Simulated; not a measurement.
# Cu3Sn: a trial structure relaxed, part 2 of 4

Aim: relax Cu3Sn from this start, structure reported for this formula (Pmmn, No. 59), and see where it ends.

DFT PBE, scalar-relativistic, plane waves, PAW.

## 3. Coarse relaxation

Contents of input.yaml:

```yaml
crystal:
  lattice:
    - [4.32, 0.0, 0.0]
    - [0.0, 5.49, 0.0]
    - [0.0, 0.0, 4.74]
  atoms:
    - { symbol: Cu, position: [0.5, 0.0, 0.333] }
    - { symbol: Cu, position: [0.0, 0.5, 0.667] }
    - { symbol: Cu, position: [0.0, 0.25, 0.167] }
    - { symbol: Cu, position: [0.0, 0.75, 0.167] }
    - { symbol: Cu, position: [0.5, 0.75, 0.833] }
    - { symbol: Cu, position: [0.5, 0.25, 0.833] }
    - { symbol: Sn, position: [0.0, 0.0, 0.667] }
    - { symbol: Sn, position: [0.5, 0.5, 0.333] }
basis:
  ecutwfc: 420
kpoints:
  mp_grid: { grid: [4, 4, 4] }
hamiltonian:
  xc: pbe
scf:
  occupations: { method: gaussian, width: 0.1 }
  lower_state_search: "off"
output:
  forces: true
  stress: true
  eigenvalues: true
relax:
  adjacent_minimum: "off"
  f_tol: 0.04
  max_steps: 70
  cell: { stress_tol: 0.4 }
```

Launch:

```
> dft run input.yaml --threads 1 --pin off --max-ram 2560MiB --backend cpu --events-out ev --progress --plain --runs-dir out
```

What it wrote:

```text
Warning: RAYON_NUM_THREADS=1 ignored (pool sized by the plan → 1); use --threads N
Engine: dft, aarch64-unknown-linux-gnu
Pseudopotentials: kind: paw
Pseudopotential: Cu, paw, valence charge 19, recommended cutoff 420 eV (normal), Cu.paw
Pseudopotential: Sn, paw, valence charge 14, recommended cutoff 420 eV (normal), Sn.paw
Functional definition: PBE
  parameter kappa = 0.804
  parameter beta = 0.06672455060314922
  exchange = pbe_x(kappa = kappa, mu = beta*pi^2/3)
  correlation = pbe_c(beta = beta)
Crystal: 8 atoms, lattice volume = 112.418 Å³
Basis set: ecut = 420 eV, 2199 PW (Γ), exchange–correlation on 60×80×64 points (8 copies of the dense FFT grid, shifted against one another)
Bands: 86, of which v1, the nominal top of the filled ones, is band 71 counted from 1 (70 counted from 0)
Symmetry: 8 space group operations
Space group: Pmmn (ITA 59), of the structure as read, at distance tolerance 4.8e-5 Å
k-points: 27 of 64
Non-local potential: Cu, projectors of the file, l = 0: 3, l = 1: 2, l = 2: 3, l = 3: 1
Non-local potential: Sn, projectors of the file, l = 0: 2, l = 1: 2, l = 2: 2, l = 3: 2
PAW form: soft (Blöchl's): semilocal exchange-correlation on the pseudo side does not see the compensation charge
PAW one-centre angular grid: Cu, 590 points (default); XC on 64 Gauss nodes
PAW one-centre angular grid: Sn, 590 points (default); XC on 64 Gauss nodes
Initial density: superposition of atomic densities (neutral atoms: chi_scale 0, normalization atom), corrected by the library's trained network
Initial wavefunctions: pseudopotential atomic-orbital guess
Functional: x = pbe(κ = 0.804, μ = 0.2195149727645171), c = pbe(β = 0.06672455060314922)
SCF iter   1: F=—  HF=-51799.246208 eV  |F-HF|=—  |Δ(HF+E_count)|=         —  Δρ=2.08e-3  dr2=3.00e-3  ethr=1.77e-3  ⟨swp⟩=5.3  Hψ=8270  notcnv=0  defer=68
preconditioner: auto → Resta (q_TF=auto, 2.837 Å⁻¹)  ε∞=7.6  [insulator: Δε(μ)=0.181 eV  Ē_g=13.197 eV  σ=0.100 eV  W_gap=0.79  n_scr=38 (ndim 8)  ℏωp=34.0 eV  f_vac=0.000  D(μ)=0.76/eV (n_scr^D=0)  ε∞_Penn≈7.6]
SCF iter   2: F=—  HF=-51799.246765 eV  |F-HF|=—  |Δ(HF+E_count)|=   5.56e-4  Δρ=1.17e-3  dr2=9.39e-4  ethr=2.11e-6  ⟨swp⟩=2.2  Hψ=4339  notcnv=0  defer=81
SCF iter   3: F=—  HF=-51799.246849 eV  |F-HF|=—  |Δ(HF+E_count)|=   8.43e-5  Δρ=5.58e-4  dr2=2.58e-4  ethr=6.61e-7  ⟨swp⟩=2.0  Hψ=3099  notcnv=0  defer=81
SCF iter   4: F=—  HF=-51799.246797 eV  |F-HF|=—  |Δ(HF+E_count)|=   5.23e-5  Δρ=9.91e-5  dr2=8.36e-6  ethr=1.81e-7  ⟨swp⟩=2.0  Hψ=2973  notcnv=0  defer=81
SCF iter   5: F=—  HF=-51799.246841 eV  |F-HF|=—  |Δ(HF+E_count)|=   4.48e-5  Δρ=2.90e-5  dr2=9.50e-7  ethr=5.89e-9  ⟨swp⟩=2.1  Hψ=3286  notcnv=0  defer=81
SCF iter   6: F=—  HF=-51799.246841 eV  |F-HF|=—  |Δ(HF+E_count)|=   2.16e-7  Δρ=1.38e-5  dr2=1.07e-7  ethr=6.69e-10  ⟨swp⟩=2.0  Hψ=3362  notcnv=0  defer=81
SCF iter   7: F=-51799.246841 eV  HF=-51799.246841 eV  |F-HF|=1.17e-8  |Δ(HF+E_count)|=   2.60e-8  Δρ=3.21e-6  dr2=9.86e-9  ethr=7.04e-11  ⟨swp⟩=9.4  Hψ=10964  notcnv=0
SCF 1 converged in 7 iterations: F = -51799.246841 eV  dr2 = 9.86e-9
relax step   1: F+E_penalty+E_count = -51799.24684124 eV  Δ(F+E_penalty+E_count) = +0.000e0 eV  max|allowed force component| = 5.522e-1 eV/Å  Δτ_max = 0.0000 Å  P = +4.278 GPa  Ω = 112.418 Å³  (7 SCF iters, dr2 threshold 1.00e-7 eV, accepted)
Crystal: 8 atoms, lattice volume = 116.312 Å³
Basis set: ecut = 420 eV, 2275 PW (Γ), exchange–correlation on 60×80×64 points (8 copies of the dense FFT grid, shifted against one another)
Initial density: handed on by an earlier stage of this run
Initial wavefunctions: those handed on with the density
iter 1 solved again at ethr=7.61e-5 eV; its pass at ethr=3.10e-3 eV (dr2=1.08e-1 eV) is discarded
SCF iter   1: F=—  HF=-51799.390515 eV  |F-HF|=—  |Δ(HF+E_count)|=         —  Δρ=1.17e-2  dr2=1.08e-1  ethr=7.61e-5  ⟨swp⟩=2.1  Hψ=9670  notcnv=0
preconditioner: auto → Kerker (q_TF=auto, 2.821 Å⁻¹)  [metal: Δε(μ)=0.131 eV  Ē_g=13.002 eV  σ=0.100 eV  W_gap=0.48  n_scr=38 (ndim 8)  ℏωp=33.4 eV  f_vac=0.000  D(μ)=1.22/eV (n_scr^D=4)]
SCF iter   2: F=—  HF=-51799.370782 eV  |F-HF|=—  |Δ(HF+E_count)|=   1.97e-2  Δρ=3.53e-3  dr2=1.17e-2  ethr=7.59e-5  ⟨swp⟩=2.0  Hψ=3289  notcnv=0
SCF iter   3: F=—  HF=-51799.366406 eV  |F-HF|=—  |Δ(HF+E_count)|=   4.38e-3  Δρ=2.24e-3  dr2=6.02e-3  ethr=8.23e-6  ⟨swp⟩=2.0  Hψ=3079  notcnv=0
SCF iter   4: F=—  HF=-51799.365299 eV  |F-HF|=—  |Δ(HF+E_count)|=   1.11e-3  Δρ=5.54e-4  dr2=4.39e-4  ethr=4.24e-6  ⟨swp⟩=2.1  Hψ=3020  notcnv=0
SCF iter   5: F=—  HF=-51799.365329 eV  |F-HF|=—  |Δ(HF+E_count)|=   3.02e-5  Δρ=1.31e-4  dr2=3.35e-5  ethr=3.09e-7  ⟨swp⟩=2.0  Hψ=3228  notcnv=0
SCF iter   6: F=—  HF=-51799.365335 eV  |F-HF|=—  |Δ(HF+E_count)|=   6.04e-6  Δρ=7.86e-5  dr2=9.03e-6  ethr=2.36e-8  ⟨swp⟩=2.0  Hψ=3252  notcnv=0
SCF iter   7: F=—  HF=-51799.365334 eV  |F-HF|=—  |Δ(HF+E_count)|=   1.42e-6  Δρ=7.36e-5  dr2=4.92e-6  ethr=6.36e-9  ⟨swp⟩=2.8  Hψ=4087  notcnv=0
SCF iter   8: F=-51799.365332 eV  HF=-51799.365332 eV  |F-HF|=5.49e-8  |Δ(HF+E_count)|=   1.14e-6  Δρ=8.57e-6  dr2=8.39e-8  ethr=5.63e-10  ⟨swp⟩=3.4  Hψ=8951  notcnv=0
SCF 2 converged in 8 iterations: F = -51799.365332 eV  dr2 = 8.39e-8
relax step   2: F+E_penalty+E_count = -51799.36533244 eV  Δ(F+E_penalty+E_count) = -1.185e-1 eV  max|allowed force component| = 2.989e-1 eV/Å  Δτ_max = 0.0506 Å  P = +0.019 GPa  Ω = 116.312 Å³  energy of the carried Pulay correction = -2.744e-3 eV  (8 SCF iters, dr2 threshold 8.00e-7 eV, accepted)
Crystal: 8 atoms, lattice volume = 116.510 Å³
Basis set: ecut = 420 eV, 2273 PW (Γ), exchange–correlation on 60×80×64 points (8 copies of the dense FFT grid, shifted against one another)
iter 1 solved again at ethr=1.40e-5 eV; its pass at ethr=3.10e-3 eV (dr2=1.99e-2 eV) is discarded
SCF iter   1: F=—  HF=-51799.418974 eV  |F-HF|=—  |Δ(HF+E_count)|=         —  Δρ=6.27e-3  dr2=1.98e-2  ethr=1.40e-5  ⟨swp⟩=1.9  Hψ=10173  notcnv=0
preconditioner: auto → Resta (q_TF=auto, 2.820 Å⁻¹)  ε∞=7.7  [insulator: Δε(μ)=0.107 eV  Ē_g=12.929 eV  σ=0.100 eV  W_gap=0.53  n_scr=38 (ndim 8)  ℏωp=33.4 eV  f_vac=0.000  D(μ)=1.65/eV (n_scr^D=6)  ε∞_Penn≈7.7]
SCF iter   2: F=—  HF=-51799.411994 eV  |F-HF|=—  |Δ(HF+E_count)|=   6.98e-3  Δρ=3.44e-3  dr2=6.77e-3  ethr=1.39e-5  ⟨swp⟩=1.0  Hψ=2322  notcnv=0
SCF iter   3: F=—  HF=-51799.409117 eV  |F-HF|=—  |Δ(HF+E_count)|=   2.88e-3  Δρ=4.92e-4  dr2=2.82e-4  ethr=4.77e-6  ⟨swp⟩=2.0  Hψ=3739  notcnv=0
SCF iter   4: F=—  HF=-51799.409030 eV  |F-HF|=—  |Δ(HF+E_count)|=   8.65e-5  Δρ=3.01e-4  dr2=8.65e-5  ethr=1.99e-7  ⟨swp⟩=2.0  Hψ=3748  notcnv=0
SCF iter   5: F=—  HF=-51799.409011 eV  |F-HF|=—  |Δ(HF+E_count)|=   1.91e-5  Δρ=3.80e-5  dr2=1.97e-6  ethr=6.09e-8  ⟨swp⟩=2.0  Hψ=3170  notcnv=0
SCF iter   6: F=-51799.409011 eV  HF=-51799.409011 eV  |F-HF|=8.64e-8  |Δ(HF+E_count)|=   2.39e-7  Δρ=1.08e-5  dr2=9.26e-8  ethr=5.63e-10  ⟨swp⟩=5.6  Hψ=9437  notcnv=0
SCF 3 converged in 6 iterations: F = -51799.409011 eV  dr2 = 9.26e-8
relax step   3: F+E_penalty+E_count = -51799.40901095 eV  Δ(F+E_penalty+E_count) = -4.368e-2 eV  max|allowed force component| = 1.172e-1 eV/Å  Δτ_max = 0.0640 Å  P = -0.017 GPa  Ω = 116.510 Å³  energy of the carried Pulay correction = -2.881e-3 eV  (6 SCF iters, dr2 threshold 8.00e-7 eV, accepted)
[... 13 lines left out ...]
relax step   4: F+E_penalty+E_count = -51799.42622264 eV  Δ(F+E_penalty+E_count) = -1.721e-2 eV  max|allowed force component| = 3.179e-2 eV/Å  Δτ_max = 0.0707 Å  P = -0.415 GPa  Ω = 117.356 Å³  energy of the carried Pulay correction = -3.464e-3 eV  (8 SCF iters, dr2 threshold 8.00e-7 eV, accepted)
[... 12 lines left out ...]
relax step   5: F+E_penalty+E_count = -51799.42809301 eV  Δ(F+E_penalty+E_count) = -1.870e-3 eV  max|allowed force component| = 1.193e-2 eV/Å  Δτ_max = 0.0065 Å  P = +0.289 GPa  Ω = 116.645 Å³  energy of the carried Pulay correction = -2.974e-3 eV  (6 SCF iters, dr2 threshold 8.00e-7 eV, accepted)
Basis set: ecut = 420 eV, 2269 PW (Γ), exchange–correlation on 60×80×72 points (8 copies of the dense FFT grid, shifted against one another)
Initial wavefunctions: pseudopotential atomic-orbital guess (no wavefunctions were taken with the density)
iter 1 solved again at ethr=3.58e-8 eV; its pass at ethr=3.10e-3 eV (dr2=5.08e-5 eV) is discarded
SCF iter   1: F=—  HF=-51799.427891 eV  |F-HF|=—  |Δ(HF+E_count)|=         —  Δρ=8.45e-4  dr2=1.86e-5  ethr=3.58e-8  ⟨swp⟩=3.6  Hψ=15205  notcnv=0
preconditioner: auto → Kerker (q_TF=auto, 2.819 Å⁻¹)  [metal: Δε(μ)=0.097 eV  Ē_g=12.916 eV  σ=0.100 eV  W_gap=0.48  n_scr=42 (ndim 8)  ℏωp=33.3 eV  f_vac=0.000  D(μ)=2.12/eV (n_scr^D=10)]
SCF iter   2: F=—  HF=-51799.429926 eV  |F-HF|=—  |Δ(HF+E_count)|=   2.04e-3  Δρ=4.30e-4  dr2=5.11e-6  ethr=1.31e-8  ⟨swp⟩=1.0  Hψ=2322  notcnv=0
SCF iter   3: F=—  HF=-51799.430613 eV  |F-HF|=—  |Δ(HF+E_count)|=   6.86e-4  Δρ=2.38e-5  dr2=1.74e-7  ethr=3.60e-9  ⟨swp⟩=2.0  Hψ=2536  notcnv=0
SCF iter   4: F=—  HF=-51799.430614 eV  |F-HF|=—  |Δ(HF+E_count)|=   7.32e-7  Δρ=4.72e-6  dr2=1.96e-8  ethr=1.22e-10  ⟨swp⟩=2.0  Hψ=4126  notcnv=0
iter 5 did not close the SCF: its close was put off for the readings that it lacked (scf_convergence_deferred on its scf_iter line)
SCF iter   5: F=-51799.430614 eV  HF=-51799.430614 eV  |F-HF|=2.76e-10  |Δ(HF+E_count)|=   9.17e-9  Δρ=1.37e-6  dr2=2.02e-9  ethr=1.38e-11  ⟨swp⟩=2.0  Hψ=3123  notcnv=0
SCF iter   6: F=-51799.430614 eV  HF=-51799.430614 eV  |F-HF|=3.64e-10  |Δ(HF+E_count)|=  5.53e-10  Δρ=4.78e-7  dr2=4.31e-10  ethr=1.42e-12  ⟨swp⟩=2.9  Hψ=7530  notcnv=0
SCF 6 converged in 6 iterations: F = -51799.430614 eV  dr2 = 4.31e-10
relax step   6: F+E_penalty+E_count = -51799.43061364 eV  Δ(F+E_penalty+E_count) = -2.521e-3 eV  max|allowed force component| = 1.193e-2 eV/Å  Δτ_max = 0.0000 Å  P = +0.265 GPa  Ω = 116.645 Å³  stress off target by 3.30e-1 GPa  SCF on the basis re-selected at this cell (its energy is not comparable with the rows above)  (6 SCF iters)
basis re-selected at this cell: Δ(F+E_penalty+E_count) = -2.521e-3 eV, ΔP = -0.023 GPa vs the last step (what re-selecting the basis moved, of the pressure what is left beyond the Pulay correction that the steps carried, after the strain that the cell walked since its last selection, with what the two solves' SCF thresholds leave and, on support functions, any second-order correction that the steps lacked; it is no measure of the basis error at this ecutwfc). The dense FFT grid was sized anew with the basis: this SCF ran on 30×40×36 points, the steps before it on 30×40×32, so part of this shift can come from that change (see relax.cell in the input reference). This SCF's stress stands 3.30e-1 GPa from its target on what of the cell is left free (relax.cell.stress_tol is 4.00e-1 GPa) and its largest allowed force component is 1.19e-2 eV/Å (relax.f_tol is 4.00e-2 eV/Å): within both
SCF converged after 6 iterations
Free energy (F): -51799.430614 eV
Harris-Foulkes:  -51799.430614 eV  (|F-HF|=3.64e-10)
Internal energy: -51799.420019 eV  (E = F + TS)
E sigma→0 (E₀):  -51799.425316 eV
Entropy (-TS):   -0.010595 eV (-1.324 meV/atom)
Fermi energy:    15.547343 eV
--- Per-component energies (eV) ---
  E_band       = -2346.296557
  E_kinetic    = 2175.716218
  E_local      = -28026.098850  (includes V_loc(G=0)·N_el)
  E_nonlocal   = 2292.417305
  E_hartree    = 12777.489001
  E_xc         = -1299.659081
  E_vxc        = -882.580359  (∫ρ·V_xc dr)
  E_paw        = -18271.878794  (= ΣΔE_a)
  E_vpaw       = -3460.731635  (= ΣTr[D̂ρ^β])
  E_aug_tail   = 0.001559  (compensation charges beyond the density's cutoff)
  E_ewald      = -21447.407378
  E_smearing   = -0.010595  (= −TS)
  E_closure    = 0.000000  (closes the sum)
  Σ components = -51799.430614   (vs F -51799.430614, Δ=0.00e0)
--- Forces (eV/Å), atoms counted from 1 ---
  atom   1  Cu     0.00000000     0.00000000     0.01193315
  atom   2  Cu     0.00000000     0.00000000    -0.01193315
  atom   3  Cu     0.00000000    -0.00156015     0.00865099
  atom   4  Cu     0.00000000     0.00156015     0.00865099
  atom   5  Cu     0.00000000    -0.00156015    -0.00865099
  atom   6  Cu     0.00000000     0.00156015    -0.00865099
  atom   7  Sn     0.00000000     0.00000000    -0.00217087
  atom   8  Sn     0.00000000     0.00000000     0.00217087
  max |Σ_I F_I| component: 3.47e-18 eV/Å
--- Stress (GPa, compression-positive) ---
        0.329645       0.000000       0.000000
        0.000000       0.171039       0.000000
        0.000000       0.000000       0.295566
  P = ⅓ Tr σ = 0.2654 GPa (2.654 kbar)
--- Band table (eV; the first three rows and the last of 27) ---
  k-point 0: bands = ["-97.1991", "-97.1978", "-97.1955", "-97.1944", "-97.1324", "-97.1322", "-54.6173", "-54.6118", "-54.5948", "-54.5907", "-54.5891", "-54.5851", "-54.5837", "-54.5811", "-54.5505", "-54.5465", "-54.5387", "-54.5295", "-54.5193", "-54.5192", "-54.5154", "-54.5071", "-54.4926", "-54.4902", "-5.8675", "-5.8671", "-5.8524", "-5.8472", "-5.8436", "-5.8422", "-5.8397", "-5.8347", "-5.8337", "-5.8213", "4.5512", "7.8562", "9.6099", "10.6985", "11.1128", "11.3110", "11.4366", "11.4648", "11.5209", "11.5301", "11.8135", "11.9631", "12.0340", "12.0516", "12.1190", "12.4449", "12.4481", "12.4692", "12.5461", "12.5869", "12.8074", "12.8112", "12.9436", "12.9926", "12.9934", "13.0763", "13.1855", "13.2033", "13.2393", "13.2434", "13.2461", "13.4207", "13.5956", "13.7491", "13.9312", "14.4791", "16.6002", "17.1623", "17.4009", "17.9940", "18.6648", "18.8715", "19.7433", "20.1440", "20.2994", "20.8820", "20.9947", "22.9212", "23.0181", "23.6730", "25.2963", "25.5679"]
  k-point 1: bands = ["-97.1991", "-97.1978", "-97.1955", "-97.1944", "-97.1324", "-97.1322", "-54.6173", "-54.6118", "-54.5945", "-54.5908", "-54.5892", "-54.5850", "-54.5837", "-54.5814", "-54.5505", "-54.5466", "-54.5386", "-54.5295", "-54.5194", "-54.5191", "-54.5152", "-54.5070", "-54.4929", "-54.4904", "-5.8674", "-5.8657", "-5.8522", "-5.8451", "-5.8428", "-5.8420", "-5.8388", "-5.8381", "-5.8345", "-5.8214", "4.9267", "7.5278", "9.6065", "9.9679", "11.0396", "11.2404", "11.4053", "11.4976", "11.6803", "11.7451", "11.8385", "11.9482", "11.9517", "12.0734", "12.1897", "12.2093", "12.4320", "12.4418", "12.5468", "12.6013", "12.6318", "12.7792", "12.8690", "12.8889", "12.9806", "13.0513", "13.0574", "13.1470", "13.2711", "13.3206", "13.3819", "13.3924", "13.6119", "13.9362", "14.3627", "15.2156", "15.6213", "16.7006", "17.2588", "18.0779", "18.9254", "19.6359", "19.9967", "20.0999", "20.4617", "21.2749", "21.6769", "23.3238", "23.8528", "24.0299", "24.1754", "24.4153"]
  k-point 2: bands = ["-97.1991", "-97.1978", "-97.1955", "-97.1944", "-97.1324", "-97.1322", "-54.6172", "-54.6118", "-54.5941", "-54.5908", "-54.5893", "-54.5849", "-54.5837", "-54.5817", "-54.5506", "-54.5468", "-54.5386", "-54.5295", "-54.5194", "-54.5191", "-54.5150", "-54.5068", "-54.4931", "-54.4905", "-5.8673", "-5.8643", "-5.8514", "-5.8444", "-5.8421", "-5.8418", "-5.8400", "-5.8386", "-5.8354", "-5.8216", "5.6693", "6.5930", "9.3674", "10.7437", "10.7772", "10.9991", "11.1583", "11.4742", "11.6468", "11.7458", "11.7778", "11.9016", "11.9565", "12.0653", "12.2504", "12.3617", "12.3825", "12.3831", "12.4368", "12.6598", "12.6644", "12.7421", "12.8461", "12.8510", "12.9630", "12.9946", "12.9991", "13.0345", "13.2679", "13.2933", "13.4289", "13.6282", "13.7998", "14.0257", "14.1226", "14.7617", "16.0479", "16.2085", "17.0749", "18.1093", "19.4937", "20.2092", "20.4803", "20.9614", "21.2209", "21.3914", "22.1393", "22.9759", "23.0943", "23.1952", "23.6996", "23.9629"]
  k-point 26: bands = ["-97.1968", "-97.1968", "-97.1965", "-97.1965", "-97.1324", "-97.1324", "-54.6074", "-54.6074", "-54.6056", "-54.6056", "-54.5814", "-54.5814", "-54.5807", "-54.5807", "-54.5491", "-54.5491", "-54.5388", "-54.5388", "-54.5166", "-54.5166", "-54.5105", "-54.5105", "-54.4914", "-54.4914", "-5.8576", "-5.8576", "-5.8494", "-5.8494", "-5.8413", "-5.8413", "-5.8321", "-5.8321", "-5.8313", "-5.8313", "7.4841", "7.4841", "9.8251", "9.8251", "10.1178", "10.1178", "10.6835", "10.6835", "11.7966", "11.7966", "11.9272", "11.9272", "12.0077", "12.0077", "12.2055", "12.2055", "12.2600", "12.2600", "12.5827", "12.5827", "12.5907", "12.5907", "12.8217", "12.8217", "12.8447", "12.8447", "13.2112", "13.2112", "13.3039", "13.3039", "13.3355", "13.3355", "13.4581", "13.4581", "13.5195", "13.5195", "13.7440", "13.7440", "20.4106", "20.4106", "20.7902", "20.7902", "21.5542", "21.5542", "22.2891", "22.2891", "23.7368", "23.7368", "24.0890", "24.0890", "24.4723", "24.4723"]
--- Relaxed structure (5 steps of the walk, 5 accepted, 1 SCFs on fresh bases) ---
  F+E_penalty+E_count = -51799.43061364 eV   max|allowed force component| = 1.193e-2 eV/Å   (the final SCF, on the basis selected at the relaxed cell)
  cell:  # Å, volume = 116.6452 Å³
    - [4.270479414257063, 0.0, 0.0]
    - [0.0, 5.625390283903459, 0.0]
    - [0.0, 0.0, 4.855541362734917]
  atoms:
    - { symbol: Cu, position: [0.5, -5.924602035439914e-20, 0.2931322519746713] }
    - { symbol: Cu, position: [0.0, 0.5, 0.7068677480253286] }
    - { symbol: Cu, position: [0.0, 0.2451271349381365, 0.15437487755545562] }
    - { symbol: Cu, position: [0.0, 0.7548728650618635, 0.15437487755545562] }
    - { symbol: Cu, position: [0.5, 0.7451271349381363, 0.8456251224445445] }
    - { symbol: Cu, position: [0.5, 0.25487286506186346, 0.8456251224445445] }
    - { symbol: Sn, position: [0.0, -5.924602035439914e-20, 0.6544203858429279] }
    - { symbol: Sn, position: [0.5, 0.5, 0.3455796141570721] }
```

It took 2 min on 1 thread of Arm Neoverse V1, shared host; peak memory 0.52 GiB.

Step by step:

```csv
step,energy from step 1 (eV/cell),largest force component (eV/Å),pressure (GPa),volume (Å³)
1,0.0000,0.5522,4.28,112.42
2,-0.1185,0.2989,0.02,116.31
3,-0.1622,0.1172,-0.02,116.51
4,-0.1794,0.0318,-0.41,117.36
5,-0.1813,0.0119,0.29,116.65
6,-0.1838,0.0119,0.27,116.65
```

Step 1 is the start. Step 6 repeats the geometry before it on a plane-wave basis chosen anew for that cell, so its energy need not be comparable with the rows above.

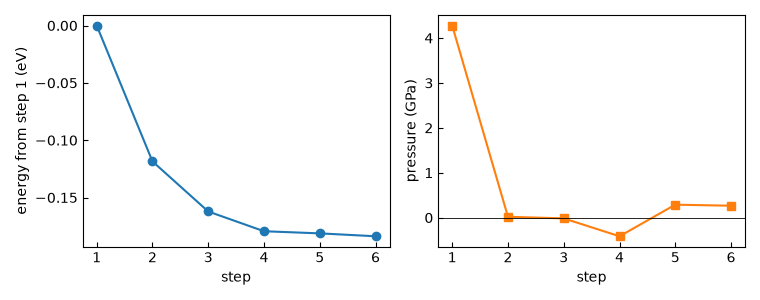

Energy and pressure along the relaxation.

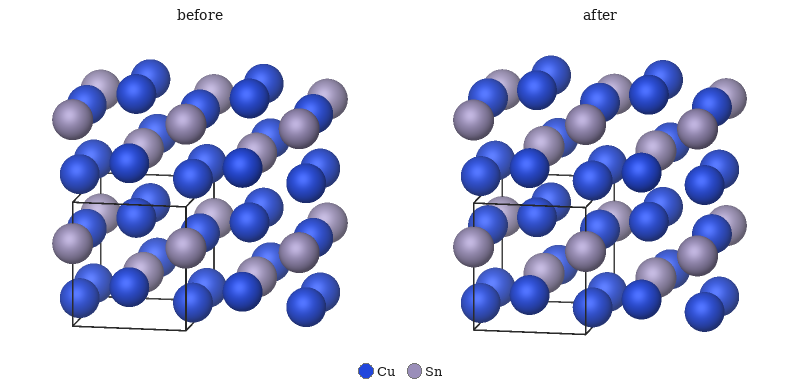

Before and after, at one scale.

|  | before | after | change |
| --- | --- | --- | --- |
| a (Å) | 4.320 | 4.270 | -1.1 % |
| b (Å) | 5.490 | 5.625 | +2.5 % |
| c (Å) | 4.740 | 4.856 | +2.4 % |
| volume (Å³/atom) | 14.05 | 14.58 | +3.8 % |
| shortest distance (Å) | 2.677 | 2.603 | -2.8 % |
| space group (0.01 Å) | Pmmn | Pmmn | same |

Forces and stress were held to the start's 8 operations: a distortion of lower symmetry was not tested.

(Continued in part 3 of 4.)
